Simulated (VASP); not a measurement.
# Electronic density of states of YB₆

YB₆ (space group Pm3̄m, No. 221), a = 4.088 Å. An r²SCAN+rVV10 calculation by VASP (10 × 10 × 10 k-points). The cell was relaxed with r²SCAN+rVV10. Zero is the Fermi level.

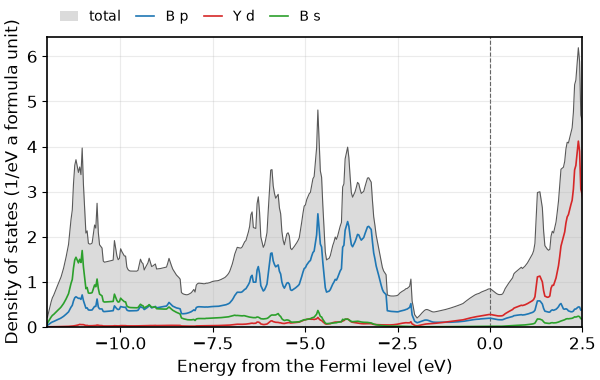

At the Fermi level there are 0.84 states per eV and formula unit. By $\gamma = \pi^2 k_B^2 N(E_F)/3$ this means an electronic heat capacity of 2.0 mJ/(mol K²) times the temperature, before electron–phonon coupling raises it. What lies between the atoms' spheres is in the total alone.

Measured cost: 3.5 min on 4 MPI ranks of AMD EPYC 7R43 (Zen 3), shared host (VASP, SCF and DOS, r2SCAN+rVV10, YB6, 7 atoms, k-mesh 10×10×10, cutoff 420 eV).
